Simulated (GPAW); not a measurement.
# AlGaN₂: electron bands

AlGaN₂ (space group P4̄m2, No. 115); a = 3.141 Å and c = 4.424 Å. These bands were computed with LDA in GPAW (a plane-wave cutoff of 600 eV). Dots are the computed points. Zero is the top of the valence band.

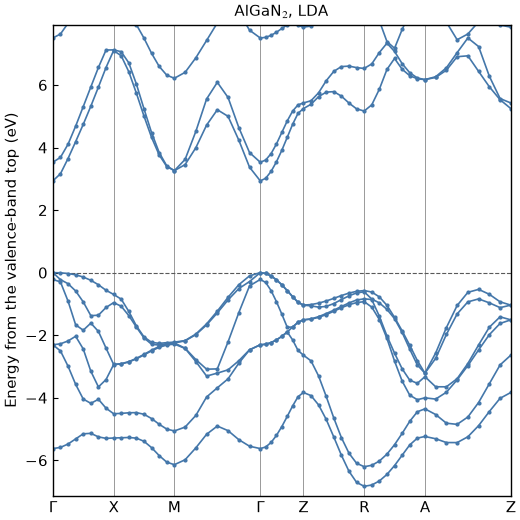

Both band edges lie at Γ on this path. The smallest gap on the path, 2.93 eV, is a vertical one to within 0.01 eV. The top valence bands (6 of them) reach down to −6.8 eV. LDA as a rule gives too small a gap, so the measured one is probably larger. The structure is taken as given: this run doesn't tell whether it is the form that the compound takes at room conditions.

Measured cost of this study's runs, whether or not they are used above (GPAW, LDA, AlGaN2, 4 atoms, cutoff 600 eV), all on 4 MPI ranks of Arm Neoverse V2, shared host:

| run | k-mesh | wall time |
| --- | --- | --- |
| SCF | 8×8×6 | 6.6 s |
| bands | – | 6.2 s |

Each time is that of one step. Some steps read the files of earlier runs, which need not all be listed here.
